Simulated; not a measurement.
# HCl: does the functional matter for S of electrons?

HCl (space group I4mm, No. 107), a = 3.915 Å and c = 5.300 Å. The same cell, computed in the unnamed code with PBEsol and r²SCAN; rigid bands, constant relaxation time.

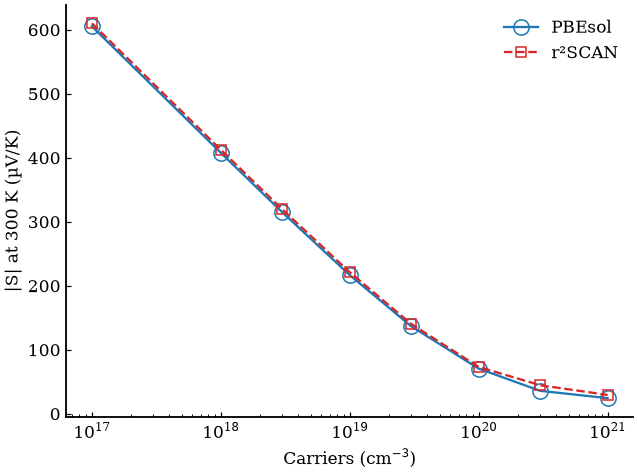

| functional | gap (eV) | |S| at 10²⁰ cm⁻³ (µV/K) |
| --- | --- | --- |
| PBEsol | 5.06 | 71 |
| r²SCAN | 5.83 | 73 |

The gap ranges from 5.06 to 5.83 eV, but |S| of electrons at 10²⁰ cm⁻³ differs by only 3 µV/K: with one kind of carrier S depends on the shape of its own band edge, not on the gap. A crystal with so wide a gap can hardly be doped like this; the curves show what its bands alone would give. The run says nothing on whether this crystal structure is the stable one.

Wall times in the study that this comes from, which may hold more runs than are used here (unnamed code, HCl, 2 atoms), all on 2 threads of Arm Neoverse V2, shared host:

| run | level | k-mesh | cutoff | dense mesh | runs | wall time |
| --- | --- | --- | --- | --- | --- | --- |
| SCF | PBEsol | 6×6×6 | 420 eV | – | 1 | 0.88 s |
| cell relaxation | PBEsol | 8×8×8 | 420 eV | – | 3 | 3.2 to 31 s each |
| SCF, dense-mesh levels and bands, from a saved state | PBEsol | 8×8×8 | 420 eV | 16×16×16 | 1 | 9.4 s |
| SCF and states at listed k-points, from a saved state | PBEsol | 8×8×8 | 420 eV | – | 1 | 4.2 s |
| SCF | r2SCAN | 8×8×8 | 500 eV | – | 1 | 4.3 s |
| SCF, dense-mesh levels and bands, from a saved state | r2SCAN | 8×8×8 | 500 eV | 16×16×16 | 1 | 20 s |
| SCF and states at listed k-points, from a saved state | r2SCAN | 8×8×8 | 500 eV | – | 1 | 9 s |
